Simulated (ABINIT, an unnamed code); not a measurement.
# A GW chain in ABINIT: PbSe (Clausthalite), part 3 of 3

How does a plane-wave GW calculation on PbSe (Clausthalite) run from the first input to the gap?

ABINIT 10.8.3; PBE and many-body steps on it, plane waves. Known limits of the many-body steps: not at the basis limit; model gap, bands may invert with spin-orbit coupling; screening runs away on this mesh; no spin-orbit coupling; coarse k mesh.

So far. Step 4 (Empty states on the mesh, 4×4×4 mesh, 271 bands): On this mesh the gap is 0.296 eV. Step 5 (Screening, 4×4×4 mesh, 247 bands, screening to 209.5 eV): Local fields lower ε∞ by 8 %. The value itself is an artefact of the mesh, where one narrow direct gap carries too much weight.

### 6. Self-energy, 4×4×4 mesh, 247 bands, screening to 209.5 eV

The self-energy is evaluated for the states that the input lists, and the levels follow from it, in one-shot runs by the linearised quasiparticle equation.

This step: G0W0 on PBE, plane waves, norm-conserving pseudopotentials.

Input file run.abi:

```
acell 3*1.0 Angstrom
rprim 
  -0.000000000000 3.060650000000 3.060650000000
  3.060650000000 0.000000000000 3.060650000000
  3.060650000000 3.060650000000 -0.000000000000
ntypat 2
znucl 82 34
natom 2
typat 1 2
xred 
  0.000000000000 0.000000000000 0.000000000000
  0.500000000000 0.500000000000 0.500000000000
pp_dirpath "pseudos"
pseudos "Pb.upf, Se.upf"
ecut 48
ngkpt 4 4 4
nshiftk 1
shiftk 0 0 0
kptopt 1
chksymbreak 0
istwfk *1
occopt 1
irdwfk 1
optdriver 4
nband 247
gwcalctyp 0
ecutsigx 48
symsigma 1
nkptgw 2
kptgw 
  0.5000000000 0.0000000000 0.0000000000
  0.0000000000 0.0000000000 0.0000000000
bdgw 
  21 26
  21 26
ecuteps 7.7
irdscr 1
ppmodel 1
indata_prefix "in"
outdata_prefix "out"
tmpdata_prefix "tmp"
```

Run with:

```bash
$ OMP_NUM_THREADS=1 mpirun -n 8 abinit run.abi > log
```

Numbers of over 12 decimals in the logs are rounded to 6 here.

The log of the run:

```text
.Version 10.8.3 of ABINIT. v10.8.2 released Aug 2026.

 Symmetries : space group Fm -3 m (#225); Bravais cF (face-center cubic)
[... echo of the input left out ...]
== DATASET  1 ==================================================================
-   mpi_nproc: 8, omp_nthreads: 1 (-1 if OMP is not activated)

--- !DatasetInfo
iteration_state: {dtset: 1, }
dimensions: {natom: 2, nkpt: 8, mband: 247, nsppol: 1, nspinor: 1, nspden: 1, mpw: 6183, }
cutoff_energies: {ecut:  48.0, pawecutdg:  -1.0, }
electrons: {nelect:   4.60000000E+01, charge:   0.00000000E+00, occopt:   1.00000000E+00, tsmear:   1.00000000E-02, }

 SIGMA: Calculation of the GW corrections

 Based on a program developped by R.W. Godby, V. Olevano, G. Onida, and L. Reining.
 Incorporated in ABINIT by V. Olevano, G.-M. Rignanese, and M. Torrent.
.Using double precision arithmetic ; gwpc =  8

[... cell and pseudopotentials left out ...]
--------------------------------------------------------------------------------

 ==== K-mesh for the wavefunctions ====
 Number of points in the irreducible wedge :     8
[... list of points left out ...]
 Together with 48 symmetry operations and time-reversal symmetry
 yields    64 points in the full Brillouin Zone.

 ==== Q-mesh for screening function ====
 Number of points in the irreducible wedge :     8
[... list of points left out ...]
 Together with 48 symmetry operations and time-reversal symmetry
 yields    64 points in the full Brillouin Zone.

 vcoul_init : cutoff-mode = AUXILIARY_FUNCTION
 q-points for optical limit:   1
     1)      0.000010    0.000020    0.000030
 setmesh: FFT mesh size selected  =    54x   54x   54
          total number of points  =       157464

 Number of electrons calculated from density =   46.0000; Expected =   46.0000
 average of density, n =  0.118875
 r_s =    1.2617
 omega_plasma =   33.2584 [eV]

 === KS Band Gaps ===
  >>>> For spin  1
   Minimum direct gap =   0.2959 [eV], located at k-point      :   0.5000  0.0000  0.0000
   Fundamental gap    =   0.2959 [eV], Top of valence bands at :   0.5000  0.0000  0.0000
                                       Bottom of conduction at :   0.5000  0.0000  0.0000
 SIGMA fundamental parameters:
 PLASMON POLE MODEL  1
 number of plane-waves for SigmaX                 6183
 number of plane-waves for SigmaC and W            411
 number of plane-waves for wavefunctions          6183
 number of bands                                   247
 number of independent spin polarizations            1
 number of spinorial components                      1
 number of k-points in IBZ                           8
 number of q-points in IBZ                           8
 number of symmetry operations                      48
 number of k-points in BZ                           64
 number of q-points in BZ                           64
 number of frequencies for dSigma/dE                 9
 frequency step for dSigma/dE [eV]                0.25
 number of omega for Sigma on real axis              0
 max omega for Sigma on real axis  [eV]           0.00
 zcut for avoiding poles [eV]                     0.10

 EPSILON^-1 parameters (SCR file):
 dimension of the eps^-1 matrix on file            411
 dimension of the eps^-1 matrix used               411
 number of plane-waves for wavefunctions          6183
 number of bands                                   247
 number of q-points in IBZ                           8
 number of frequencies                               2
 number of real frequencies                          1
 number of imag frequencies                          1

 matrix elements of self-energy operator (all in [eV])

 Perturbative Calculation

--- !SelfEnergy_ee
iteration_state: {dtset: 1, }
kpoint     : [   0.500,    0.000,    0.000, ]
spin       : 1
KS_gap     :    0.296
QP_gap     :    0.403
Delta_QP_KS:    0.107
data: !SigmaeeData |
     Band     E0 <VxcDFT>   SigX SigC(E0)      Z dSigC/dE  Sig(E)    E-E0       E
       21   5.727 -13.877 -16.260   1.639   0.786  -0.272 -14.462  -0.585   5.142
       22   5.727 -13.877 -16.260   1.639   0.786  -0.272 -14.462  -0.585   5.142
       23   7.196 -14.437 -15.504   0.583   0.798  -0.254 -14.823  -0.386   6.810
       24   7.492 -10.428  -7.248  -3.523   0.812  -0.231 -10.706  -0.278   7.213
       25   8.899 -10.877  -7.330  -3.744   0.810  -0.234 -11.037  -0.160   8.739
       26   8.899 -10.877  -7.330  -3.744   0.810  -0.234 -11.037  -0.160   8.739

--- !SelfEnergy_ee
iteration_state: {dtset: 1, }
kpoint     : [   0.000,    0.000,    0.000, ]
spin       : 1
KS_gap     :    6.592
QP_gap     :    7.192
Delta_QP_KS:    0.600
data: !SigmaeeData |
     Band     E0 <VxcDFT>   SigX SigC(E0)      Z dSigC/dE  Sig(E)    E-E0       E
       21   5.319 -13.402 -15.941   1.777   0.783  -0.276 -13.999  -0.597   4.721
       22   5.319 -13.402 -15.941   1.777   0.783  -0.276 -13.999  -0.597   4.721
       23   5.319 -13.402 -15.941   1.777   0.783  -0.276 -13.999  -0.597   4.721
       24  11.911 -12.072  -7.231  -4.838   0.793  -0.261 -12.070   0.003  11.914
       25  11.911 -12.072  -7.231  -4.838   0.793  -0.261 -12.070   0.003  11.914
       26  11.911 -12.072  -7.231  -4.838   0.793  -0.261 -12.070   0.003  11.914

== END DATASET(S) ==============================================================
================================================================================

 -outvars: echo values of variables after computation  --------
           etotal      0.0000000000E+00
            nband         247
             nkpt           8
          spgroup         225
 [... the other variables as echoed above ...]

 Calculation completed.
```

This step gave:

```
G0W0 gap on the points computed              : 0.4030 eV
starting gap on the mesh                     : 0.2961 eV
k of the valence top                         : 0.5, 0, 0
k of the conduction bottom                   : 0.5, 0, 0
Z at the valence top                         : 0.798
Z at the conduction bottom                   : 0.812
least direct G0W0 gap on the computed points : 0.4030 eV
```

The gap on the mesh goes from 0.30 eV to 0.40 eV, a correction of +0.11 eV.

Limits: finite bands, cutoff and mesh; model gap, bands may invert with spin-orbit coupling; no spin-orbit coupling; coarse k mesh. v1 is the top filled band, c1 the lowest empty one. Levels before and after the correction, in eV, zero at the valence-band top of each column:

|  | conduction bottom | valence top |
| --- | --- | --- |
| Kohn-Sham | 0.30 | 0.00 |
| G0W0 | 0.40 | 0.00 |

|  | level | energy (eV) |
| --- | --- | --- |
| Kohn-Sham | (0.5 0 0) v3-v2 | -1.469 |
| Kohn-Sham | (0.5 0 0) v1 | 0.000 |
| Kohn-Sham | (0.5 0 0) c1 | 0.296 |
| Kohn-Sham | (0.5 0 0) c2-c3 | 1.703 |
| G0W0 | (0.5 0 0) v3-v2 | -1.668 |
| G0W0 | (0.5 0 0) v1 | 0.000 |
| G0W0 | (0.5 0 0) c1 | 0.403 |
| G0W0 | (0.5 0 0) c2-c3 | 1.929 |

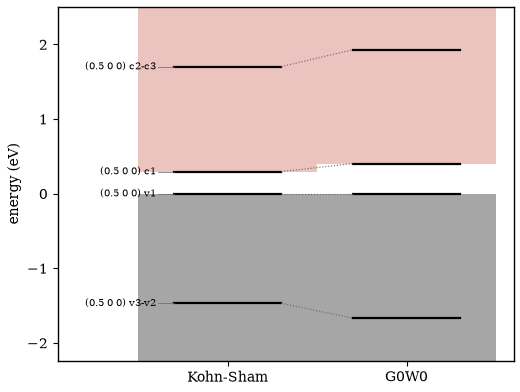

Levels before and after the correction. Shaded: valence and conduction bands.

### 8. Summary of results

- PBE gap: 0.30 eV, direct
- G0W0 gap on the mesh: 0.40 eV
- GW settings: 4×4×4 mesh, 247 bands, screening to 209.5 eV, Godby-Needs plasmon pole
- known limits: not at the basis limit; model gap, bands may invert with spin-orbit coupling; screening runs away on this mesh; no spin-orbit coupling; coarse k mesh

**Reading.** G0W0 moves the gap on the mesh from 0.30 eV to 0.40 eV (+0.11 eV), with Z of 0.80 and 0.81 at the edges. Local fields lower the RPA ε∞ on this mesh from 117.04 to 107.25. Only 2 of the mesh's irreducible points were corrected, so a valley elsewhere could overtake. Bands and cutoff are finite, so the gap is not at the basis limit. The miss can reach some tenths of an eV and take either sign; the mesh is an error of its own. In the G0W0 run levels were corrected at 2 k points alone, so a gap called «on the mesh» is the least over those, and an edge elsewhere would be missed. The 4×4×4 mesh is coarse for this cell, which bears on the long-range parts of exchange and screening. Where an edge is built on 6p states of lead, bismuth or thallium, scalar-relativistic gaps usually stand too wide, by a few tenths to over one eV. With atoms this heavy and so narrow a gap, spin-orbit coupling can invert the bands. These scalar-relativistic gaps are then model values, not to be set against experiment, and a spin-orbit change taken from DFT can't simply be added. On this mesh the RPA ε∞ passes 90, more than nearly any semiconductor shows; a coarse mesh does this where one point with a narrow direct gap carries much weight. The screening is then too strong, and the G0W0 gap should not be taken as the material's.

[Paths, hosts, dates, memory and timing lines, banners, echoed tables and standing remarks are left out of the program output.]

[Logs are printed without paths, hosts, clocks, repeated set-up lines and the standing remarks that a program may print on its own settings, such as how far it seeks lower states.]

[Runs of the session that timed out or met a known fault of the program may be left out.]

[Hosts, paths, dates, database ids (printed as entryN), source tags and the programs' standing remarks are cut or masked in the printed files.]

[G0W0 gaps are taken among the corrected bands and points alone; a level outside them can change the order at an edge.]

[Where the unnamed code stands beside ABINIT at settings called matched, ABINIT's density can come from a denser mesh and the files from another edition; pairs whose starting gaps differed by over 0.03 eV were left out, so agreement reads better than it is.]
